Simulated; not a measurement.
**C₃H₅Ga: a short trajectory**

What does C₃H₅Ga do in its first 60 fs at constant energy, with the temperature set to 500 K?

Program: an electronic-structure code, Gaussian basis. Level of theory: r2SCAN/6-31G* with rVV10 dispersion. These are calculated values, not measurements.

### Step 1. Structure used throughout

The geometry comes from an earlier relaxation with PBE0-D4 in a triple-zeta def2 set; it is a stationary point, not always the lowest conformer.

SMILES `C=[C]1[CH2][GaH]1`, 9 atoms, charge 0, spin multiplicity 1.

Atoms are counted from 1 here; the program's logs count them from 0.

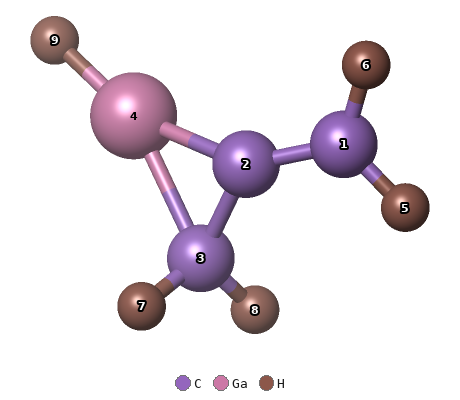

The geometry (carbon purple, gallium pink, hydrogen brown); atoms are numbered from 1 in the order of the file.

### Step 2. Dynamics

File in.yaml:

```yaml
crystal:
  periodic: [false, false, false]
  atoms:
    - {symbol: C, position_ang: [-0.182269, 1.168368, -1.119466]}
    - {symbol: C, position_ang: [0.079169, 0.429886, -0.048728]}
    - {symbol: C, position_ang: [0.607941, -0.973289, 0.110191]}
    - {symbol: Ga, position_ang: [-0.611233, -0.350339, 1.542899]}
    - {symbol: H, position_ang: [0.164912, 0.874676, -2.111249]}
    - {symbol: H, position_ang: [-0.737472, 2.098001, -1.051960]}
    - {symbol: H, position_ang: [1.614579, -1.019075, 0.536071]}
    - {symbol: H, position_ang: [0.481515, -1.695028, -0.697403]}
    - {symbol: H, position_ang: [-1.417152, -0.533210, 2.839655]}
basis:
  gaussian: {orbitals: "6-31G*"}
hamiltonian: {xc: {name: r2SCAN}, dispersion: rvv10}
md: {timestep: 2 fs, n_steps: 30, ensemble: nve, temperature: 500, initial_velocities: maxwell_boltzmann, seed: 346}
```

Run with:

```
$ dft run in.yaml --threads 2 --pin off --events-out ev --progress --plain --max-ram 4352MiB
```

Standard output:

```text
Functional definition: r2SCAN+rVV10
  name "r2SCAN+rVV10"
  cite "Furness, Kaplan, Ning, Perdew & Sun, J. Phys. Chem. Lett. 11, 8208 (2020) doi:10.1021/acs.jpclett.0c02405"
  cite "Furness, Kaplan, Ning, Perdew & Sun, J. Phys. Chem. Lett. 11, 9248 (2020) doi:10.1021/acs.jpclett.0c03077"
  cite "Vydrov & Van Voorhis, J. Chem. Phys. 133, 244103 (2010) doi:10.1063/1.3521275"
  cite "Sabatini, Gorni & de Gironcoli, Phys. Rev. B 87, 041108(R) (2013) doi:10.1103/PhysRevB.87.041108"
  cite "Ning et al., Phys. Rev. B 106, 075422 (2022) doi:10.1103/PhysRevB.106.075422"
  parent "r2scan"
  parameter k0 = 0.174
  parameter k1 = 0.065
  parameter a1 = 4.9479
  exchange = r2scan_x(k0 = k0, k1 = k1, a1 = a1)
  correlation = r2scan_c + rvv10(11.95, 0.0093)
1105 factors; their error is unknown
mean field evaluation 1: about -55544.7867 eV, gradient 6.4e1 eV
mean field evaluation 2: about -55464.5442 eV, gradient 1.6e2 eV
mean field evaluation 4: about -55554.1829 eV, gradient 1.9e1 eV
mean field evaluation 8: about -55555.2197 eV, gradient 1.1e-1 eV
mean field evaluation 16: about -55555.1581 eV, gradient 3.3e-3 eV
mean field -55555.15805918 eV, -2041.6144020362 hartree, gradient 7.8e-6 eV, S^2 0.000000; 0 other end points of the search recorded, 0 dependent functions left out
the calculation of the forces begins
reference -55555.15807345 eV, -2041.6144025605 hartree; 27, 27 occupied and 63, 63 virtual orbitals, 1105 factors
md step     0: t =     0.00 fs  T =   500.0 K  F+E_penalty+E_count = -55555.15805918 eV  E_kin = 0.452410 eV  conserved = -55554.70564918 eV  (31 SCF iters)
these checks for a lower state are left out or cut short: starts, cluster_reference, orbital_swaps, neighbouring_geometries, increment
1105 factors; their error is unknown
mean field -55554.93803026 eV, -2041.6063161224 hartree, gradient 1.6e-5 eV, S^2 0.000000; 0 other end points of the search recorded, 0 dependent functions left out
the calculation of the forces begins
reference -55554.93804456 eV, -2041.6063166482 hartree; 27, 27 occupied and 63, 63 virtual orbitals, 1105 factors
md step     1: t =     2.00 fs  T =   330.5 K  F+E_penalty+E_count = -55554.93803026 eV  E_kin = 0.299001 eV  conserved = -55554.63902940 eV  (33 SCF iters)
these checks for a lower state are left out or cut short: starts, cluster_reference, orbital_swaps, neighbouring_geometries, increment
1105 factors; their error is unknown
mean field evaluation 32: about -55554.9248 eV, gradient 2.1e-4 eV
mean field -55554.92480815 eV, -2041.6058302189 hartree, gradient 1.4e-5 eV, S^2 0.000000; 0 other end points of the search recorded, 0 dependent functions left out
the calculation of the forces begins
reference -55554.92482241 eV, -2041.6058307430 hartree; 27, 27 occupied and 63, 63 virtual orbitals, 1105 factors
md step     2: t =     4.00 fs  T =   292.2 K  F+E_penalty+E_count = -55554.92480815 eV  E_kin = 0.264414 eV  conserved = -55554.66039401 eV  (33 SCF iters)
[... from here on, the SCF cycles and remarks between the steps are left out ...]
md step     3: t =     6.00 fs  T =   305.6 K  F+E_penalty+E_count = -55554.96129885 eV  E_kin = 0.276505 eV  conserved = -55554.68479418 eV  (32 SCF iters)
md step     4: t =     8.00 fs  T =   169.7 K  F+E_penalty+E_count = -55554.76896999 eV  E_kin = 0.153530 eV  conserved = -55554.61544000 eV  (33 SCF iters)
md step     5: t =    10.00 fs  T =   309.3 K  F+E_penalty+E_count = -55554.98518900 eV  E_kin = 0.279905 eV  conserved = -55554.70528425 eV  (33 SCF iters)
md step     6: t =    12.00 fs  T =   183.3 K  F+E_penalty+E_count = -55554.80827784 eV  E_kin = 0.165829 eV  conserved = -55554.64244921 eV  (33 SCF iters)
md step     7: t =    14.00 fs  T =   203.6 K  F+E_penalty+E_count = -55554.84630135 eV  E_kin = 0.184176 eV  conserved = -55554.66212503 eV  (32 SCF iters)
md step     8: t =    16.00 fs  T =   296.9 K  F+E_penalty+E_count = -55554.96147225 eV  E_kin = 0.268621 eV  conserved = -55554.69285158 eV  (33 SCF iters)
md step     9: t =    18.00 fs  T =   167.3 K  F+E_penalty+E_count = -55554.77504452 eV  E_kin = 0.151378 eV  conserved = -55554.62366622 eV  (31 SCF iters)
md step    10: t =    20.00 fs  T =   265.3 K  F+E_penalty+E_count = -55554.94300629 eV  E_kin = 0.240011 eV  conserved = -55554.70299512 eV  (33 SCF iters)
md step    11: t =    22.00 fs  T =   138.0 K  F+E_penalty+E_count = -55554.77345935 eV  E_kin = 0.124823 eV  conserved = -55554.64863586 eV  (32 SCF iters)
md step    12: t =    24.00 fs  T =   151.2 K  F+E_penalty+E_count = -55554.80215392 eV  E_kin = 0.136800 eV  conserved = -55554.66535399 eV  (33 SCF iters)
md step    13: t =    26.00 fs  T =   244.3 K  F+E_penalty+E_count = -55554.91631098 eV  E_kin = 0.221025 eV  conserved = -55554.69528611 eV  (32 SCF iters)
md step    14: t =    28.00 fs  T =   112.9 K  F+E_penalty+E_count = -55554.73097778 eV  E_kin = 0.102188 eV  conserved = -55554.62878989 eV  (32 SCF iters)
md step    15: t =    30.00 fs  T =   268.4 K  F+E_penalty+E_count = -55554.94176444 eV  E_kin = 0.242825 eV  conserved = -55554.69893951 eV  (33 SCF iters)
md step    16: t =    32.00 fs  T =   255.8 K  F+E_penalty+E_count = -55554.90163698 eV  E_kin = 0.231441 eV  conserved = -55554.67019605 eV  (30 SCF iters)
md step    17: t =    34.00 fs  T =   254.9 K  F+E_penalty+E_count = -55554.89288168 eV  E_kin = 0.230667 eV  conserved = -55554.66221456 eV  (32 SCF iters)
md step    18: t =    36.00 fs  T =   360.3 K  F+E_penalty+E_count = -55555.02605483 eV  E_kin = 0.325982 eV  conserved = -55554.70007252 eV  (32 SCF iters)
md step    19: t =    38.00 fs  T =   207.9 K  F+E_penalty+E_count = -55554.82515932 eV  E_kin = 0.188135 eV  conserved = -55554.63702407 eV  (51 SCF iters)
md step    20: t =    40.00 fs  T =   306.1 K  F+E_penalty+E_count = -55554.97658538 eV  E_kin = 0.276927 eV  conserved = -55554.69965866 eV  (33 SCF iters)
md step    21: t =    42.00 fs  T =   257.9 K  F+E_penalty+E_count = -55554.91349296 eV  E_kin = 0.233357 eV  conserved = -55554.68013578 eV  (32 SCF iters)
md step    22: t =    44.00 fs  T =   191.4 K  F+E_penalty+E_count = -55554.83174511 eV  E_kin = 0.173172 eV  conserved = -55554.65857292 eV  (32 SCF iters)
md step    23: t =    46.00 fs  T =   289.6 K  F+E_penalty+E_count = -55554.96504834 eV  E_kin = 0.262071 eV  conserved = -55554.70297690 eV  (33 SCF iters)
md step    24: t =    48.00 fs  T =   166.6 K  F+E_penalty+E_count = -55554.78911036 eV  E_kin = 0.150738 eV  conserved = -55554.63837187 eV  (32 SCF iters)
md step    25: t =    50.00 fs  T =   300.1 K  F+E_penalty+E_count = -55554.97423848 eV  E_kin = 0.271538 eV  conserved = -55554.70270023 eV  (33 SCF iters)
md step    26: t =    52.00 fs  T =   261.9 K  F+E_penalty+E_count = -55554.91856493 eV  E_kin = 0.236931 eV  conserved = -55554.68163348 eV  (31 SCF iters)
md step    27: t =    54.00 fs  T =   212.1 K  F+E_penalty+E_count = -55554.84805935 eV  E_kin = 0.191954 eV  conserved = -55554.65610485 eV  (32 SCF iters)
md step    28: t =    56.00 fs  T =   350.8 K  F+E_penalty+E_count = -55555.02307953 eV  E_kin = 0.317366 eV  conserved = -55554.70571375 eV  (31 SCF iters)
md step    29: t =    58.00 fs  T =   228.7 K  F+E_penalty+E_count = -55554.85575447 eV  E_kin = 0.206960 eV  conserved = -55554.64879487 eV  (32 SCF iters)
these checks for a lower state are left out or cut short: starts, cluster_reference, orbital_swaps, neighbouring_geometries, increment
1105 factors; their error is unknown
mean field -55554.95762822 eV, -2041.6070363345 hartree, gradient 1.2e-5 eV, S^2 0.000000; 0 other end points of the search recorded, 0 dependent functions left out
the calculation of the forces begins
reference -55554.95764248 eV, -2041.6070368583 hartree; 27, 27 occupied and 63, 63 virtual orbitals, 1105 factors
1105 factors; their error is unknown
mean field evaluation 256: about -55555.0173 eV, gradient 3.6e-1 eV
mean field -55554.95762822 eV, -2041.6070363345 hartree, gradient 1.2e-5 eV, S^2 0.000000; 1 other end points of the search recorded, 0 dependent functions left out
the calculation of the forces begins
reference -55554.95764248 eV, -2041.6070368583 hartree; 27, 27 occupied and 63, 63 virtual orbitals, 1105 factors
md step    30: t =    60.00 fs  T =   286.5 K  F+E_penalty+E_count = -55554.95762822 eV  E_kin = 0.259199 eV  conserved = -55554.69842876 eV  (52 SCF iters)
Total energy: -55554.95764248 eV, -2041.6070368583 hartree
Atom 0 at    -0.123830     1.204367    -1.156791 Å, force    -0.391381    -0.463556     0.282727 eV/Å
Atom 1 at    -0.031723     0.416516    -0.084616 Å, force     0.350728    -0.153097     0.180790 eV/Å
Atom 2 at     0.648513    -0.970705     0.131079 Å, force     0.947826     1.283306     0.173382 eV/Å
Atom 3 at    -0.608713    -0.355472     1.560291 Å, force     0.575324    -0.053983    -0.657609 eV/Å
Atom 4 at     0.259719     0.900549    -2.116985 Å, force     0.560346    -0.144715    -0.486868 eV/Å
Atom 5 at    -0.708440     2.106349    -1.178038 Å, force    -0.262494     0.516176     0.191369 eV/Å
Atom 6 at     1.789760    -0.930029     0.145156 Å, force    -1.368511    -0.070082     0.316250 eV/Å
Atom 7 at     0.318689    -1.686388    -0.595120 Å, force    -0.177796    -0.856314    -0.487348 eV/Å
Atom 8 at    -1.586100    -0.610525     2.680597 Å, force    -0.234045    -0.057736     0.487308 eV/Å
Dipole moment:    -0.070036    -0.011046     0.068012 e Å
```

It took 3.2 min on 2 threads of Arm Neoverse V1, shared host.

### Step 3. Frames and traces

One row in 2; energies are counted from the first frame:

| time (fs) | T (K) | potential (meV) | conserved (meV) | C3–H8 (Å) |
| --- | --- | --- | --- | --- |
| 0.0 | 500 | 0.0 | 0.00 | 1.090 |
| 4.0 | 292 | 233.3 | 45.26 | 1.182 |
| 8.0 | 170 | 389.1 | 90.21 | 1.008 |
| 12.0 | 183 | 349.8 | 63.20 | 1.172 |
| 16.0 | 297 | 196.6 | 12.80 | 1.095 |
| 20.0 | 265 | 215.1 | 2.65 | 1.080 |
| 24.0 | 151 | 355.9 | 40.30 | 1.178 |
| 28.0 | 113 | 427.1 | 76.86 | 1.018 |
| 32.0 | 256 | 256.4 | 35.45 | 1.165 |
| 36.0 | 360 | 132.0 | 5.58 | 1.106 |
| 40.0 | 306 | 181.5 | 5.99 | 1.067 |
| 44.0 | 191 | 326.3 | 47.08 | 1.171 |
| 48.0 | 167 | 368.9 | 67.28 | 1.018 |
| 52.0 | 262 | 239.5 | 24.02 | 1.162 |
| 56.0 | 351 | 135.0 | -0.07 | 1.104 |
| 60.0 | 286 | 200.4 | 7.22 | 1.072 |

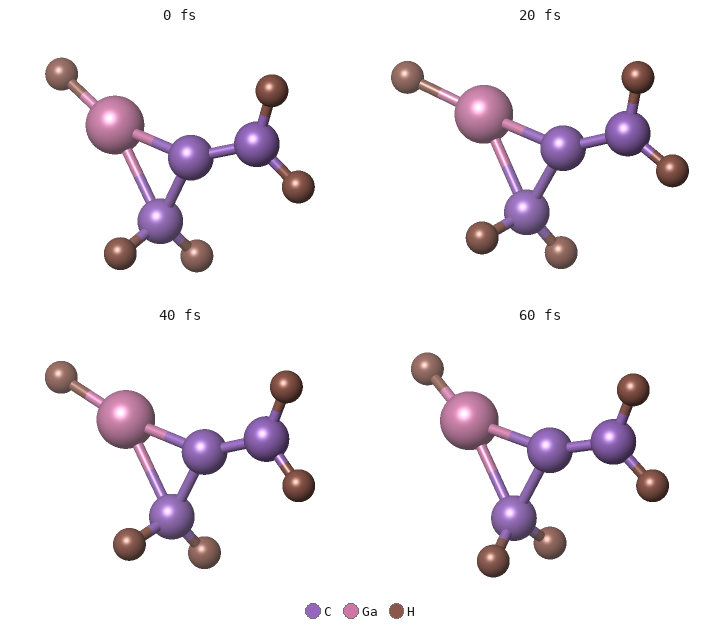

Four frames; sticks are those of the first frame.

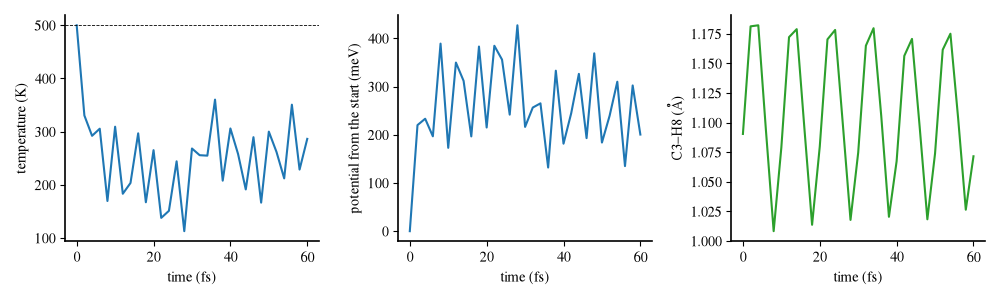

Temperature (the set value dashed), potential energy and the bond that swings most.

Positions (Å) and forces (eV/Å) at 60.0 fs:

```xyz
9

C    -0.124    1.204   -1.157   -0.391   -0.464    0.283
C    -0.032    0.417   -0.085    0.351   -0.153    0.181
C     0.649   -0.971    0.131    0.948    1.283    0.173
Ga   -0.609   -0.355    1.560    0.575   -0.054   -0.658
H     0.260    0.901   -2.117    0.560   -0.145   -0.487
H    -0.708    2.106   -1.178   -0.262    0.516    0.191
H     1.790   -0.930    0.145   -1.369   -0.070    0.316
H     0.319   -1.686   -0.595   -0.178   -0.856   -0.487
H    -1.586   -0.611    2.681   -0.234   -0.058    0.487
```

### Step 4. Summary of results

| quantity | value |
| --- | --- |
| length | 30 steps of 2.0 fs |
| temperature, first and last frame | 500, 286 K |
| temperature, second half | mean 262 K, from 167 to 360 K |
| swing of the potential | 427 meV |
| largest change of the conserved energy | 90.21 meV |
| range of C3–H8 | 1.008 to 1.182 Å |

What this shows: From 500 K at the start the temperature swings between 113 and 500 K: with 9 atoms it has no steady value yet; starting near a minimum, about half of the kinetic energy flows into the potential. The conserved energy moves by 90.21 meV, 21.1 % of the potential's swing: the step is long for the fastest motion. C3–H8 swings most, by 0.17 Å; no bond breaks. A run of 60 fs gives no averages.
